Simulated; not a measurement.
# RaF₂: infrared lines

RaF₂ in the cubic space group Fm3̄m, with a = 6.368 Å. Zone-centre modes computed with PBEsol by linear response (a plane-wave cutoff of 540 eV and 6 × 6 × 6 k-points). Each line is drawn with a width of 12 cm⁻¹, chosen for the plot; the lines are those of transverse modes, and the longitudinal ones of polar modes lie higher.

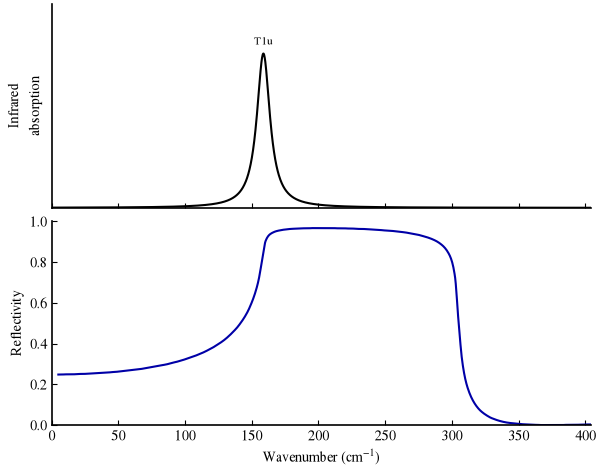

Of the 9 modes at the zone centre three are acoustic. The other 6 lie at two frequencies. Only the T1u mode at 158.7 cm⁻¹ shows in the infrared spectrum. The vibrations raise the dielectric constant from 2.43 (electrons alone) to 8.91. By the Lyddane–Sachs–Teller relation the longitudinal partner of the single infrared mode then lies at 304 cm⁻¹. More than 80 % of the light is reflected from about 155 to 300 cm⁻¹: the reststrahlen band. The reflectivity treats each mode as an oscillator whose damping is assumed to be 2 % of its frequency.

| frequency (cm⁻¹) | modes | symmetry | infrared (strongest = 100) |
| --- | --- | --- | --- |
| 158.7 | 3 | T1u | 100 |
| 221.3 | 3 | T2g | 0 |

Run time: 16 s on 4 threads of Arm Neoverse V1, shared host (DFPT phonons, PBEsol, RaF2, 3 atoms, k-mesh 6×6×6, cutoff 540 eV).
